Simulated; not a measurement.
## Single-point calculation, with input and output: CdF$_{2}$

The run: single-point calculation of CdF$_{2}$ (Fm-3m, 3 atoms in the cell). Method and program: DFT, PBEsol, PAW with the program's default frozen-core files, fully relativistic files with spin-orbit coupling; levels and slopes on a fine mesh.

The structure derives from an entry of the Crystallography Open Database. It belongs to a series of runs on one base structure; here: spin-orbit coupling on, PAW files. Figures and captions count atoms from 1; the log counts them from 0 in places.

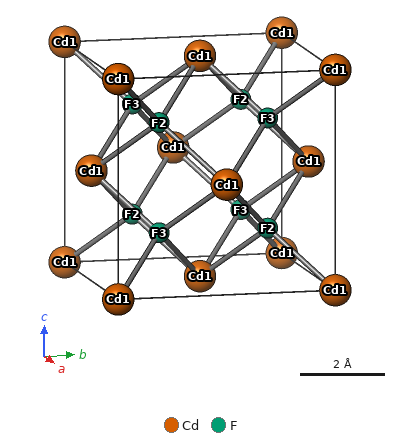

**Figure 1.** The input geometry (ball-and-stick view of the cell 4 times as large as that of the calculation, set on its symmetry axes, seen slightly off an axis; atoms are numbered from 1 in the order of the input). An atom can appear more than once, as a periodic image. Near neighbours in the periodic cell (some may lie outside the picture): Cd has 8 F at 2.33 Å; F has 4 Cd at 2.33 Å.

**Input file**
```yaml
crystal:
  lattice:
    - [0.0, 2.69212021332, 2.69212021332]
    - [2.69212021332, 0.0, 2.69212021332]
    - [2.69212021332, 2.69212021332, 0.0]
  atoms:
    - { symbol: Cd, position: [0.0, 0.0, 0.0] }
    - { symbol: F, position: [0.25, 0.25, 0.25] }
    - { symbol: F, position: [0.75, 0.75, 0.75] }
kpoints:
  mp_grid: { grid: [6, 6, 6] }
scf:
  occupations: { method: fixed }
hamiltonian:
  xc: pbesol
  pseudopotentials: { kind: paw_fr }
magnetization:
  noncollinear: true
  spin_orbit: true
output:
  forces: true
  stress: true
  eigenvalues: true
  eigenstates:
    nscf_kmesh: { grid: [8, 8, 8] }
    de_dk: true
    e_range: [-9, 12.95054708164]
checkpoint:
  write: ck
  write_wavefunctions: false
```

Launch command:
```bash
dft run input.yaml --threads 2 --pin off --max-ram 6144MiB --backend cpu --events-out ev --progress --plain --runs-dir out
```

**Output**
```
Engine: dft, x86_64-unknown-linux-gnu
Pseudopotentials: kind: paw_fr
Pseudopotential: Cd, paw_fr, valence charge 20, recommended cutoff 420 eV (normal), Cd.paw#standard-fr
Pseudopotential: F, paw_fr, valence charge 7, recommended cutoff 420 eV (normal), F.paw#standard-fr
Functional definition: PBEsol
  exchange = pbesol_x
  correlation = pbesol_c
non-collinear run that drives no moment, with spin-orbit: no starting moment large enough to seed its density (crystal.atoms[].spin), no starting occupations that ask for one, no magnetisation constraint and no magnetic field, so the semilocal B_xc is pinned to zero
Crystal: 3 atoms, lattice volume = 39.022 Å³
Basis set: ecut = 420 eV, 749 PW (Γ), exchange–correlation on 54×54×54 points (8 copies of the dense FFT grid, shifted against one another)
Bands: 42, of which v1, the nominal top of the filled ones, is band 34 counted from 1 (33 counted from 0)
Symmetry: 48 space group operations + 48 with time reversal
Magnetic group: BNS 225.117 (UNI 1619), of the structure as read, at distance tolerance 3.4e-5 Å
k-points: 16 of 216
Projection manifold: j_resolved (fully-relativistic pseudo-atomic orbitals)
Non-local potential: Cd, projectors of the file, l = 0: 3, l = 1: 4, l = 2: 4, l = 3: 2
Non-local potential: F, projectors of the file, l = 0: 2, l = 1: 4, l = 2: 2
PAW form: soft (Blöchl's): semilocal exchange-correlation on the pseudo side does not see the compensation charge
PAW frozen core: Cd, regenerated for the run's functional, and the local potential with it (the file was generated under x = pbe(κ = 0.804, μ = 0.2195149727645171), c = pbe(β = 0.06672455060314922))
PAW frozen core: F, regenerated for the run's functional, and the local potential with it (the file was generated under x = pbe(κ = 0.804, μ = 0.2195149727645171), c = pbe(β = 0.06672455060314922))
PAW one-centre angular grid: Cd, 590 points (default); XC on 64 Gauss nodes
PAW one-centre angular grid: F, 110 points (default); XC on 64 Gauss nodes
Initial density: superposition of atomic densities (chi_scale 0.1, normalization cell, long waves kept (reshape's long-wave potential 0.00 eV rms))
Initial wavefunctions: pseudopotential atomic-orbital guess
Functional: x = pbesol(κ = 0.804, μ = 0.12345679012345678), c = pbesol(β = 0.046)
SCF iter   1: F=—  HF=-9794.166467 eV  |F-HF|=—  |Δ(HF+E_count)|=         —  Δρ=2.30e-1  dr2=1.76e1  dr2_m=0.00e0 (ungated)  ethr=3.10e-3  |M|=0.00e0 ∫|m|=0.00e0 μB  |m|>n=0.0e0 m-floor=0.0e0 τ_xc=0.0e0  β_m=0.30  ⟨swp⟩=5.8  Hψ=1391  notcnv=0  defer=64
preconditioner: auto → none  [insulator: Δε(μ)=0.019 eV  Ē_g=17.236 eV  n_scr=14 (ndim 8)  ℏωp=30.3 eV  f_vac=0.099  ε∞_Penn≈4.1]
SCF iter   2: F=—  HF=-9788.726462 eV  |F-HF|=—  |Δ(HF+E_count)|=    5.44e0  Δρ=4.95e-2  dr2=8.08e-1  dr2_m=0.00e0 (ungated)  ethr=3.10e-3  |M|=0.00e0 ∫|m|=0.00e0 μB  |m|>n=0.0e0 m-floor=0.0e0 τ_xc=0.0e0  β_m=0.31  ⟨swp⟩=3.9  Hψ=781  notcnv=0  defer=62
SCF iter   3: F=—  HF=-9788.505145 eV  |F-HF|=—  |Δ(HF+E_count)|=   2.21e-1  Δρ=2.41e-2  dr2=1.28e-1  dr2_m=0.00e0 (ungated)  ethr=2.38e-3  |M|=0.00e0 ∫|m|=0.00e0 μB  |m|>n=0.0e0 m-floor=0.0e0 τ_xc=0.0e0  β_m=0.41  ⟨swp⟩=2.0  Hψ=586  notcnv=0  defer=62
SCF iter   4: F=—  HF=-9788.495587 eV  |F-HF|=—  |Δ(HF+E_count)|=   9.56e-3  Δρ=9.82e-3  dr2=1.14e-2  dr2_m=0.00e0 (ungated)  ethr=3.77e-4  |M|=0.00e0 ∫|m|=0.00e0 μB  |m|>n=0.0e0 m-floor=0.0e0 τ_xc=0.0e0  β_m=0.57  ⟨swp⟩=2.1  Hψ=537  notcnv=0  defer=64
SCF iter   5: F=—  HF=-9788.501360 eV  |F-HF|=—  |Δ(HF+E_count)|=   5.77e-3  Δρ=6.72e-4  dr2=1.17e-4  dr2_m=0.00e0 (ungated)  ethr=3.36e-5  |M|=0.00e0 ∫|m|=0.00e0 μB  |m|>n=0.0e0 m-floor=0.0e0 τ_xc=0.0e0  β_m=0.76  ⟨swp⟩=2.0  Hψ=664  notcnv=0  defer=64
SCF iter   6: F=—  HF=-9788.501479 eV  |F-HF|=—  |Δ(HF+E_count)|=   1.19e-4  Δρ=1.10e-4  dr2=2.84e-6  dr2_m=0.00e0 (ungated)  ethr=3.43e-7  |M|=0.00e0 ∫|m|=0.00e0 μB  |m|>n=0.0e0 m-floor=0.0e0 τ_xc=0.0e0  β_m=0.85  ⟨swp⟩=2.1  Hψ=597  notcnv=0  defer=64
SCF iter   7: F=—  HF=-9788.501462 eV  |F-HF|=—  |Δ(HF+E_count)|=   1.71e-5  Δρ=1.20e-5  dr2=4.02e-8  dr2_m=0.00e0 (ungated)  ethr=8.36e-9  |M|=0.00e0 ∫|m|=0.00e0 μB  |m|>n=0.0e0 m-floor=0.0e0 τ_xc=0.0e0  β_m=0.92  ⟨swp⟩=2.0  Hψ=475  notcnv=0  defer=62
SCF iter   8: F=—  HF=-9788.501462 eV  |F-HF|=—  |Δ(HF+E_count)|=   9.15e-9  Δρ=1.22e-6  dr2=5.14e-10  dr2_m=0.00e0 (ungated)  ethr=1.18e-10  |M|=0.00e0 ∫|m|=0.00e0 μB  |m|>n=0.0e0 m-floor=0.0e0 τ_xc=0.0e0  β_m=0.96  ⟨swp⟩=2.1  Hψ=501  notcnv=0  defer=62
SCF iter   9: F=-9788.501462 eV  HF=-9788.501462 eV  |F-HF|=1.82e-12  |Δ(HF+E_count)|=  1.46e-11  Δρ=1.01e-7  dr2=2.90e-12  dr2_m=0.00e0 (ungated)  ethr=1.00e-12  |M|=0.00e0 ∫|m|=0.00e0 μB  |m|>n=0.0e0 m-floor=0.0e0 τ_xc=0.0e0  ⟨swp⟩=11.2  Hψ=2124  notcnv=0
SCF 1 converged in 9 iterations: F = -9788.501462 eV  dr2 = 2.90e-12
  greatest PAW one-centre occupation: 1.000 electrons in one spin orbital (limit 2), on the Cd atom at site 0 (counted from 0), in its partial waves of l = 0
NSCF: frozen V_eff on 29 k-points
SCF converged after 9 iterations
Magnetization: |M| = 0.0000 μB,  M = (+0.0000, +0.0000, +0.0000) μB
Absolute magnetization: 0.0000 μB (∫|m|)
  site 0: m = (+0.0000, +0.0000, +0.0000) μB, |m| = 0.0000 μB  (R = 0.96 Å)
  site 1: m = (+0.0000, +0.0000, +0.0000) μB, |m| = 0.0000 μB  (R = 0.96 Å)
  site 2: m = (+0.0000, +0.0000, +0.0000) μB, |m| = 0.0000 μB  (R = 0.96 Å)
Free energy (F): -9788.501462 eV
Harris-Foulkes:  -9788.501462 eV  (|F-HF|=1.82e-12)
Internal energy: -9788.501462 eV  (E = F + TS)
E sigma→0 (E₀):  -9788.501462 eV
Fermi energy:    6.329438 eV
--- Per-component energies (eV) ---
  E_band       = -483.725452
  E_kinetic    = 916.939825
  E_local      = -4227.385481  (includes V_loc(G=0)·N_el)
  E_nonlocal   = 186.130718
  E_hartree    = 1869.109653
  E_xc         = -331.171462
  E_vxc        = -421.844096  (∫ρ·V_xc dr)
  E_paw        = -4406.052353  (= ΣΔE_a)
  E_vpaw       = -675.789627  (= ΣTr[D̂ρ^β])
  E_aug_tail   = 0.004043  (compensation charges beyond the density's cutoff)
  E_ewald      = -3796.505713
  E_core_change = 0.429308  (= ΣΔE_core)
  E_smearing   = -0.000000  (= −TS)
  E_closure    = -0.000000  (closes the sum)
  Σ components = -9788.501462   (vs F -9788.501462, Δ=0.00e0)
--- Forces (eV/Å), atoms counted from 1 ---
  atom   1  Cd     0.00000000    -0.00000000    -0.00000000
  atom   2  F      0.00000000     0.00000000    -0.00000000
  atom   3  F     -0.00000000     0.00000000    -0.00000000
  max |Σ_I F_I| component: 4.63e-18 eV/Å
--- Stress (GPa, compression-positive) ---
       -0.043489      -0.000000      -0.000000
        0.000000      -0.043489       0.000000
       -0.000000       0.000000      -0.043489
  P = ⅓ Tr σ = -0.0435 GPa (-0.435 kbar)
--- Band table (eV; the first three rows and the last of 16) ---
  k-point 0: bands = ["-91.8785", "-91.8785", "-57.0734", "-57.0734", "-51.2414", "-51.2414", "-51.2414", "-51.2414", "-14.3796", "-14.3796", "-13.2439", "-13.2439", "0.5747", "0.5747", "0.5747", "0.5747", "0.8821", "0.8821", "2.0195", "2.0195", "2.0195", "2.0195", "5.2824", "5.2824", "5.3661", "5.3661", "5.3661", "5.3661", "5.8299", "5.8299", "5.8299", "5.8299", "5.9480", "5.9480", "9.2880", "9.2880", "18.4477", "18.4477", "19.0410", "19.0410", "19.0410", "19.0410"]
  k-point 1: bands = ["-91.8785", "-91.8785", "-57.0736", "-57.0736", "-51.2420", "-51.2420", "-51.2416", "-51.2416", "-14.2901", "-14.2901", "-13.3230", "-13.3230", "0.6526", "0.6526", "0.7853", "0.7853", "1.0720", "1.0720", "1.9818", "1.9818", "2.0209", "2.0209", "4.5982", "4.5982", "5.1279", "5.1279", "5.1890", "5.1890", "5.6092", "5.6092", "5.8366", "5.8366", "5.9356", "5.9356", "10.2723", "10.2723", "17.7066", "17.7066", "19.0757", "19.0757", "19.4507", "19.4507"]
  k-point 2: bands = ["-91.8784", "-91.8784", "-57.0740", "-57.0740", "-51.2431", "-51.2431", "-51.2418", "-51.2418", "-14.0647", "-14.0647", "-13.5228", "-13.5228", "0.7828", "0.7828", "1.1224", "1.1224", "1.5395", "1.5395", "2.0918", "2.0918", "2.1077", "2.1077", "3.7288", "3.7288", "4.6752", "4.6752", "4.7328", "4.7328", "4.7535", "4.7535", "5.8760", "5.8760", "5.9925", "5.9925", "12.1675", "12.1675", "16.2479", "16.2479", "19.9265", "19.9265", "20.3730", "20.3730"]
  k-point 15: bands = ["-91.8784", "-91.8784", "-57.0744", "-57.0744", "-51.2437", "-51.2437", "-51.2428", "-51.2428", "-13.8293", "-13.8293", "-13.6941", "-13.6941", "1.0424", "1.0424", "1.5022", "1.5022", "1.6923", "1.6923", "2.0061", "2.0061", "2.1622", "2.1622", "2.9017", "2.9017", "3.6887", "3.6887", "4.1057", "4.1057", "5.4920", "5.4920", "5.7425", "5.7425", "6.3294", "6.3294", "14.3158", "14.3158", "16.8334", "16.8334", "17.7238", "17.7238", "19.0128", "19.0128"]
--- Fermi surface from the table of eigenstates not read: on its mesh, or on one of the eight of every second point, the electrons fill whole bands (an insulator's do; a metal wants a denser output.eigenstates.nscf_kmesh) ---
```

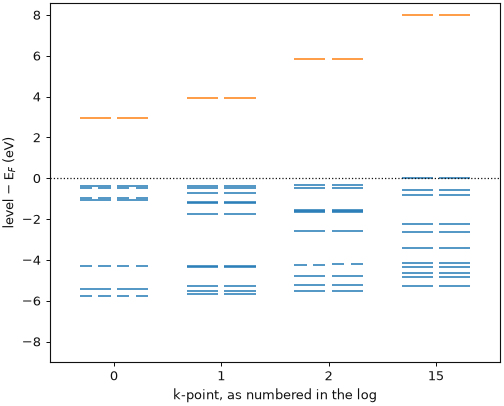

**Figure 2.** Kohn–Sham levels near the Fermi level (dotted) at the few k-points that the log prints; levels within 0.02 eV of each other stand side by side. Among these points the highest filled and lowest empty levels are 2.96 eV apart, which is the gap on the mesh.

**Results in brief**

```tsv
quantity	value
outcome	converged
space group (tolerance 0.01 Å)	Fm-3m (225)
electrons treated	34
free energy	−9788.5015 eV
Fermi energy	6.329 eV
gap on the k-point mesh	2.96 eV
net moment of the cell	0.00 μB
integrated absolute moment	0.00 μB
pressure	−0.04 GPa
largest force (length of the vector)	under 0.001 eV/Å
hardware	2 threads of Intel Xeon (Sapphire Rapids), 32 GiB of memory available, shared host
wall time	5.2 s (CPU time 9.9 s)
peak memory	0.46 GiB
```
